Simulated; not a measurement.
# TiO2 (I4_1/amd): O_i (4-fold void), q = +1

How does the lattice of TiO2 (I4_1/amd) respond to O_i (4-fold void) at charge +1, and which states lie at the filling edge? The model is a cell of 96 host atoms with 1 O put in.

Program: an electronic-structure code. Level of theory: plane-wave PAW DFT, r2SCAN; relaxation and single points of a defect supercell at fixed charge in a uniform background. Results are calculated unless marked as measured.

## 1. Set-up

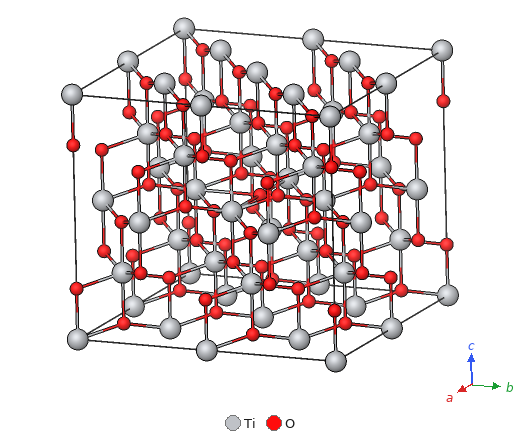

Start, viewed slightly off an axis; titanium light grey, oxygen red. Some periodic images of atoms are drawn too.

The cell holds 97 atoms: 32 Ti and 65 O. Cell: a = 10.684 Å, b = 10.684 Å, c = 9.593 Å, α = 90.0°, β = 90.0°, γ = 90.0°. It derives from TiO2 (space group I4_1/amd). Nearest the centre at fractional (0.625, 0.375, 0.250): O97 at 0.00 Å, O64 at 1.93 Å, O85 at 1.93 Å, O95 at 1.93 Å, O70 at 1.93 Å, Ti53 at 2.67 Å, Ti56 at 2.67 Å, Ti77 at 2.67 Å. The cell carries charge +1.

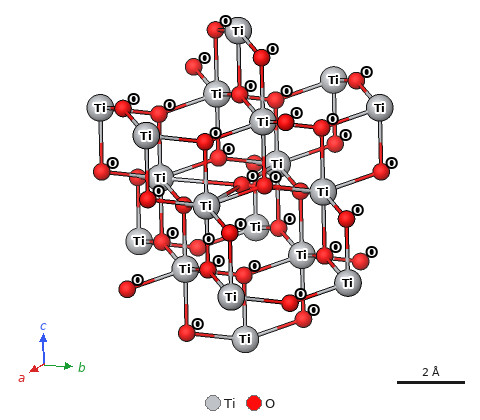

The atoms within 5 Å of the centre.

Screening for the image-charge correction: ε∞ = (6.86, 6.86, 6.30), ε0 = (65.68, 65.68, 30.22), computed on the host (DFPT, PBEsol, on the r2SCAN cell), and a cell off the functional's own equilibrium shifts the ionic part.

The cell's shortest repeat is 9.6 Å.

Spin is on, and the cell's moment is fixed at 1 μB.

## 2. Relaxation, r2SCAN

Each atom starts 0.05 Å or so off its site in a random direction: a symmetric start keeps its symmetry, and would miss off-centre moves and Jahn–Teller distortions. Forces are taken at one point at (¼, ¼, ¼). The cell holds 1 electron fewer than the neutral one, with a uniform background that keeps it neutral on the whole. The electron count is odd, so at least one spin is unpaired; this run locks the moment at 1 μB.

qp1_M1.relax/input.yaml reads:

```yaml
crystal:
  lattice:
    - [3.77722781, 3.77722781, 0.0]
    - [-3.77722781, 3.77722781, 0.0]
    - [0.0, 0.0, 9.59309384]
  atoms:
    - { symbol: Ti, position: [0.0, 0.0, 0.0] }
    - { symbol: Ti, position: [0.0, 0.5, 0.5] }
    - { symbol: Ti, position: [0.5, 0.0, 0.5] }
    - { symbol: Ti, position: [0.5, 0.5, 0.0] }
    - { symbol: Ti, position: [0.25, 0.25, 0.25] }
    - { symbol: Ti, position: [0.25, 0.75, 0.75] }
    - { symbol: Ti, position: [0.75, 0.25, 0.75] }
    - { symbol: Ti, position: [0.75, 0.75, 0.25] }
    - { symbol: O, position: [0.25, 0.25, 0.45716038] }
    - { symbol: O, position: [0.25, 0.75, 0.95716038] }
    - { symbol: O, position: [0.75, 0.25, 0.95716038] }
    - { symbol: O, position: [0.75, 0.75, 0.45716038] }
    - { symbol: O, position: [0.0, 0.0, 0.20716038] }
    - { symbol: O, position: [0.0, 0.5, 0.70716038] }
    - { symbol: O, position: [0.5, 0.0, 0.70716038] }
    - { symbol: O, position: [0.5, 0.5, 0.20716038] }
    - { symbol: O, position: [0.25, 0.25, 0.04283962] }
    - { symbol: O, position: [0.25, 0.75, 0.54283962] }
    - { symbol: O, position: [0.75, 0.25, 0.54283962] }
    - { symbol: O, position: [0.75, 0.75, 0.04283962] }
    - { symbol: O, position: [0.0, 0.0, 0.79283962] }
    - { symbol: O, position: [0.0, 0.5, 0.29283962] }
    - { symbol: O, position: [0.5, 0.0, 0.29283962] }
    - { symbol: O, position: [0.5, 0.5, 0.79283962] }
  supercell: [2, 2, 1]
  defects: [{ interstitial: { symbol: O, position: [0.625, 0.375, 0.25] } }]
total_charge: 1
basis:
  ecutwfc: 500
  xc_grid: 2
hamiltonian:
  xc: r2scan
  pseudopotentials: { kind: paw, paw: { folder: soft_1 } }
kpoints:
  mp_grid: { grid: [1, 1, 1], shift: [0.25, 0.25, 0.25] }
magnetization:
  spin_polarized: true
  initial_magnetization: 1
  spin_locking: { lock_magnetization: hard }
scf:
  occupations: { method: fixed }
  max_iter: 100
output:
  forces: true
  charged_corrections: { epsilon: [6.86, 6.86, 6.3], static_epsilon: [65.68, 65.68, 30.22] }
relax:
  f_tol: 0.02
  max_steps: 80
  random_displacement: { amplitude: 0.05, seed: 9380 }
checkpoint:
  write: "../qp1_M1.relax.run"
  compress: false
  write_wavefunctions: true
  write_every: 100000
```

Run with:

```bash
$ dft run input.yaml --threads 32 --pin off --max-ram 56524MiB --backend cuda --events-out ev --progress --plain --runs-dir out --max-vram 78GiB
```

What it wrote:

```text
[... repeated set-up lines and file paths are left out, and long positions are rounded to six places ...]
Warning: This run holds its total moment fixed (magnetization.spin_locking.lock_magnetization: hard) and mixes its density by anderson or broyden (scf.mixing.algorithm, typed or taken by auto). Slabs  [...]
Engine: dft, aarch64-unknown-linux-gnu
[...]
Pseudopotential: Ti, paw, valence charge 12, recommended cutoff 500 eV (meta_gga), soft_1/Ti.paw
Pseudopotential: O, paw, valence charge 6, recommended cutoff 500 eV (meta_gga), soft_1/O.paw
Functional definition: r2SCAN
[...]
Crystal: 97 atoms, lattice volume = 1094.952 Å³
Basis set: ecut = 500 eV, 27819 PW (Γ), exchange–correlation on 160×160×144 points (8 copies of the dense FFT grid, shifted against one another)
Bands: 484, of which v1, the nominal top of the filled ones, is band 387 counted from 1 (386 counted from 0)
[...]
relax step   1: F+E_penalty+E_count = -117249.61141858 eV  Δ(F+E_penalty+E_count) = +0.000e0 eV  max|allowed force component| = 2.951e0 eV/Å  Δτ_max = 0.0000 Å  (30 SCF iters, dr2 threshold 1.00e-5 eV [...]
[... the SCF cycles and remarks between the steps are left out from here to the last step ...]
relax step   7: F+E_penalty+E_count = -117254.00161198 eV  Δ(F+E_penalty+E_count) = -2.272e-1 eV  max|allowed force component| = 1.079e0 eV/Å  Δτ_max = 0.1951 Å  (8 SCF iters, dr2 threshold 1.00e-4 eV [...]
relax step  10: F+E_penalty+E_count = -117254.20800483 eV  Δ(F+E_penalty+E_count) = -5.736e-2 eV  max|allowed force component| = 9.893e-2 eV/Å  Δτ_max = 0.0976 Å  (12 SCF iters, accepted)
[...]
SCF 15 converged in 7 iterations: F = -117254.234291 eV  dr2 = 5.06e-6
[...]
relax step  16: F+E_penalty+E_count = -117254.23480678 eV  Δ(F+E_penalty+E_count) = -5.153e-4 eV  max|allowed force component| = 1.182e-2 eV/Å  Δτ_max = 0.0102 Å  (9 SCF iters, accepted)
[...]
```

The job ended after 31 s (1 × NVIDIA GB200 with 32 threads of Arm Neoverse V2, shared host; peak memory 2.9 GiB; 97 s of CPU time).

The steps of the relaxation:

| step | energy less that of the first step (eV) | largest force component (eV/Å) |
| --- | --- | --- |
| 1 | 0.0000 | 2.9512 |
| 2 | -1.9322 | 1.0548 |
| 3 | -2.8449 | 1.6701 |
| 4 | -3.4251 | 2.4224 |
| 5 | -3.9471 | 0.9552 |
| 6 | -4.1630 | 1.1439 |
| 7 | -4.3902 | 1.0789 |
| 8 | -4.5392 | 0.3751 |
| 9 | -4.5041 | 1.1139 |
| 10 | -4.5966 | 0.0989 |
| 11 | -4.6099 | 0.1770 |
| 12 | -4.6140 | 0.1417 |
| 13 | -4.6210 | 0.1074 |
| 14 | -4.6212 | 0.1190 |
| 15 | -4.6229 | 0.0282 |
| 16 | -4.6234 | 0.0118 |

Relaxation step 9 was tried and not accepted.

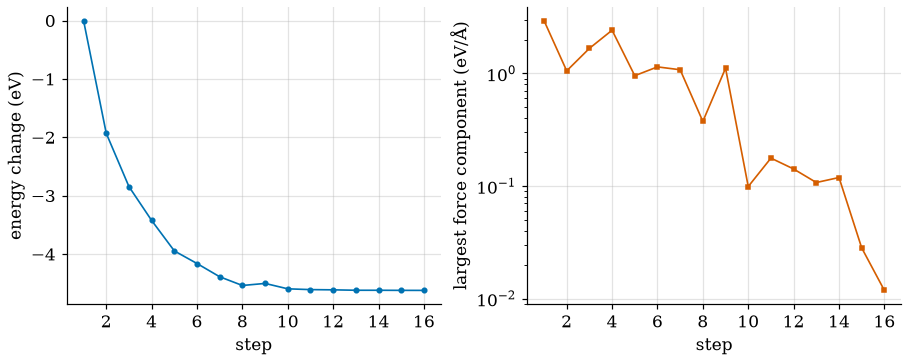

Energy and largest force along the relaxation.

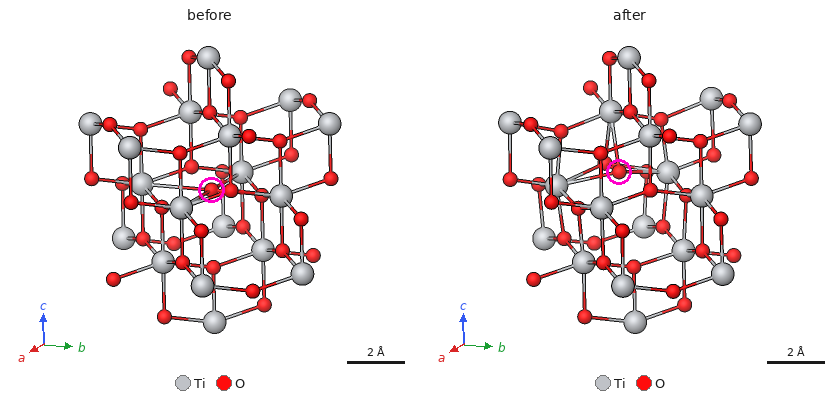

Before and after: the atoms that start within 5 Å of the centre. O97, which moves most, is ringed if it is among them.

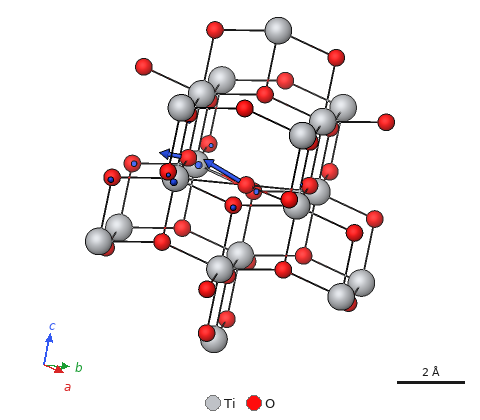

Displacements in the relaxation from the typed sites near the centre, scaled, the mean shift taken out; the longest in the cell stands for 1.24 Å.

The atoms that moved most (Å, from the sites as typed, ahead of the random displacement, the mean shift of all atoms taken out):

```
atom      dx      dy      dz  length
 O97   0.001  -1.177   0.386   1.239
 O70   0.001  -0.664  -0.029   0.665
 Ti8  -0.221   0.017  -0.037   0.225
Ti53   0.221   0.017  -0.038   0.225
 O64   0.154   0.030  -0.019   0.158
 O85  -0.151   0.029  -0.018   0.155
 O61   0.153   0.008  -0.019   0.154
 O16  -0.151   0.008  -0.019   0.153
```

The largest force component ends at 0.0118 eV/Å, within the tolerance of 0.02 eV/Å. The energy fell by 4.62 eV, counted from the randomly displaced start.

Neighbours of O97 at the end:

| atom | distance (Å) |
| --- | --- |
| O70 | 1.376 |
| Ti50 | 2.142 |
| Ti53 | 2.260 |
| Ti8 | 2.262 |
| O85 | 2.507 |
| O64 | 2.508 |
| O57 | 2.525 |
| O12 | 2.527 |

Among the atoms that came to bonding distance: O70–O97 1.38 Å (from 1.93).

## 3. Single point on the relaxed structure

Defect states can disperse in a cell of this size, so the energy is taken again at a 2×2×2 shifted mesh, on the relaxed structure. This run also reports how far each state near the gap is spread, and the spin density at the nuclei.

The sampling is now a 2×2×2 shifted mesh.

qp1_M1.point/input.yaml reads:

```yaml
crystal:
  checkpoint: "../qp1_M1.relax.run"
  host: checkpoint
total_charge: 1
basis:
  ecutwfc: 500
  xc_grid: 2
hamiltonian:
  xc: r2scan
  pseudopotentials: { kind: paw, paw: { folder: soft_1 } }
kpoints:
  mp_grid: { grid: [2, 2, 2], shift: [0.5, 0.5, 0.5] }
magnetization:
  spin_polarized: true
  initial_magnetization: 1
  spin_locking: { lock_magnetization: hard }
scf:
  occupations: { method: fermi_dirac, width: 0.01 }
  max_iter: 100
output:
  forces: true
  eigenvalues: true
  charged_corrections:
    epsilon: [6.86, 6.86, 6.3]
    static_epsilon: [65.68, 65.68, 30.22]
    defect_position: [0.625, 0.375, 0.25]
  eigenstates: { localisation: true }
  populations: true
  efg: {}
checkpoint:
  read: "../qp1_M1.relax.run"
  write: "../qp1_M1.point.run"
  compress: false
  write_wavefunctions: false
  write_every: 100000
```

What it wrote:

```text
[...]
crystal.checkpoint: the structure is that of <dir>, a `relax` run, at its step 16: its result, under r2scan at a charge of 1 e; 97 atoms read, 0 with a starting moment; crystal.structure_sha256 for th [...]
[...]
Crystal: 97 atoms, lattice volume = 1094.952 Å³
Basis set: ecut = 500 eV, 27819 PW (Γ), exchange–correlation on 160×160×144 points (8 copies of the dense FFT grid, shifted against one another)
Bands: 484, of which v1, the nominal top of the filled ones, is band 387 counted from 1 (386 counted from 0)
[...]
k-points: 4 of 8 (time reversal used)
[...]
SCF iter   1: F=—  HF=-117254.226609 eV  |F-HF|=—  |Δ(HF+E_count)|=         —  Δρ=1.35e-4 (↑7.24e-5 ↓1.35e-4)  dr2=4.18e-4  dr2_τ=6.60e-6  dr2_m=2.51e-5  M=1.000 μB ∫|m|=1.284 μB  β_m=1.20  ethr=1.69e [...]
[...]
SCF 1 converged in 7 iterations: F = -117254.231449 eV  dr2 = 4.94e-8
[...]
SCF converged after 7 iterations
[...]
--- Löwdin populations: 97 sites ---
[...]
spilling = 0.003227 (of n_electrons = 773.000000)
[...]
```

It took 11 s on 1 × NVIDIA GB200 with 32 threads; peak memory 3.8 GiB.

Under r2SCAN at a 2×2×2 shifted mesh the largest force component on this structure is 0.02 eV/Å.

From eigenstates.tsv, first k-point; energies on the run's zero. The participation number counts the atoms that a state is spread over, of 97; bands count from 0.

```csv
spin,band,energy (eV),occupation,participation,largest share on,share
down,380,6.644,1.00,41.1,O59,0.05
down,381,6.653,1.00,35.5,O34,0.07
down,382,6.672,1.00,36.5,O42,0.06
down,383,6.736,1.00,33.1,O58,0.06
down,384,6.804,1.00,38.8,O91,0.04
down,385,6.965,1.00,12.4,O97,0.18
down,386,7.541,0.00,6.4,O97,0.27
down,387,9.834,0.00,33.1,Ti31,0.05
down,388,9.942,0.00,30.1,Ti50,0.06
down,389,10.162,0.00,39.4,Ti29,0.06
down,390,10.241,0.00,37.9,Ti80,0.05
up,381,6.638,1.00,37.1,O34,0.07
up,382,6.651,1.00,35.3,O87,0.06
up,383,6.678,1.00,33.1,O58,0.07
up,384,6.711,1.00,31.8,O22,0.06
up,385,6.803,1.00,39.2,O97,0.06
up,386,6.815,1.00,42.1,O42,0.05
up,387,9.830,0.00,35.2,Ti31,0.04
up,388,9.931,0.00,32.3,Ti50,0.05
up,389,10.158,0.00,40.6,Ti29,0.05
up,390,10.241,0.00,38.2,Ti80,0.05
up,391,10.258,0.00,35.6,Ti29,0.06
```

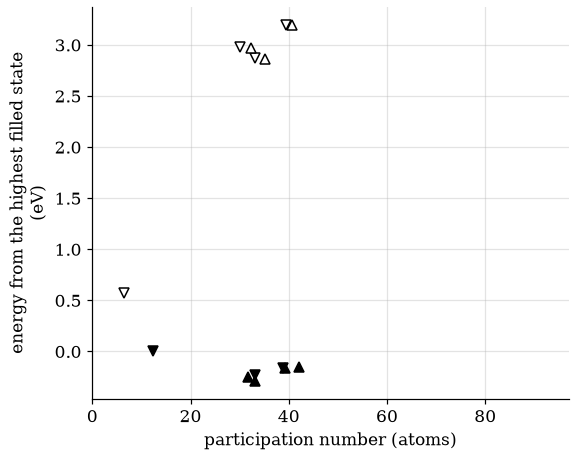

States next to the filling edge at the first k-point: energy against spread. Filled marks are occupied, open marks empty; triangles up and down are the spins.

Under r2SCAN at the first k-point of a 2×2×2 shifted mesh, the highest filled state is spin down, spread over 12 of 97 atoms, and the lowest empty one, 0.58 eV above it, is spin down, spread over 6 of 97 atoms.

The largest moments in the atoms' spheres: O97 0.23, O70 0.23, O85 0.07, O64 0.06, O16 0.06, O61 0.06 μB.

Isotropic hyperfine couplings from the contact spin densities (Fermi contact term with core polarisation, no dipolar part), the largest:

```
atom  isotope  distance from the centre (Å)  contact spin density (e/Å³)  A (MHz)
 O97      17O                          1.23                        0.362    -32.5
 O70      17O                          2.58                        0.355    -31.9
 O85      17O                          2.08                        0.114    -10.2
 O64      17O                          2.09                        0.110     -9.9
 O16      17O                          4.30                        0.109     -9.8
 O61      17O                          4.30                        0.107     -9.6
 Ti8     47Ti                          2.82                      -0.0909      3.4
Ti53     47Ti                          2.82                      -0.0905      3.4
 O57      17O                          3.27                       0.0354     -3.2
 O12      17O                          3.27                       0.0331     -3.0
```

From the caveats of place-levels on the r2SCAN run of this state at a 2×2×2 shifted mesh, each cut to its opening words:

- charge +1 (1 μB): its displacements don't fall off away from the defect: farther atoms stand 0.013 Å off the host's places
- charge +1 (1 μB): flagged: stability check not made

## 4. Results

* charge: +1
* total moment: 1.00 μB, locked in the input
* energy gained in the first finished relaxation of this state as set up: 4.62 eV, from the start as set up
* largest displacement from the places given at the start: 1.24 Å
* neighbours of O97: O 1.38, Ti 2.14, Ti 2.26, Ti 2.26, O 2.51, O 2.51, O 2.52, O 2.53 Å
* correction by place-levels, image charge and alignment (r2SCAN): 0.11 eV
* highest filled state at the first k-point: spin down, spread over 12 of 97 atoms
* lowest empty state at the first k-point: 0.58 eV above it, spin down, spread over 6 of 97 atoms
* largest moment in an atom's sphere: 0.23 μB on O97; 1 other comes within a tenth of that
* largest contact hyperfine coupling: -33 MHz (17O, O97)

In words: At charge +1 the cell relaxes by 4.62 eV from its start (a figure that depends in part on that start) in its first finished relaxation; after the last one (r2SCAN) atoms stand up to 1.24 Å from the places given at the start; at the first k-point the highest filled state is spread over 12 of 97 atoms and the lowest empty one lies 0.58 eV above it. place-levels (r2SCAN) holds charge +1 at 1 μB, and puts (+1/0) at 0.15 eV above the valence top, with a gap of 2.54 eV. The energy fell by 4.623 eV from the randomly displaced start; against the sites as typed, O97 ends farthest off, by 1.24 Å, once the mean shift is taken out. O97 ends 1.23 Å from where it was put, so the defect's name tells the start alone. Against a neutral run at the same places, place-levels reads the difference in charge as narrow (1.17 Å where it is widest against the cell, wide from 1.85 Å); the carrier so read can be that of either run. What this leaves open: r2SCAN makes the gap too small and tends to spread out bound carriers.

[Logs are printed without paths, hosts, clocks, repeated set-up lines and the standing remarks that a program may print on its own settings, such as how far it seeks lower states.]

[Hosts, paths, dates, database ids (printed as entryN), source tags and the programs' standing remarks are cut or masked in the printed files.]

[A defect's name tells the site on which it was built; relaxed atoms can leave that site.]

[For some hosts the program warned that the k-mesh of the response run may be too coarse for force constants and the static dielectric constant; such warnings are not shown here.]
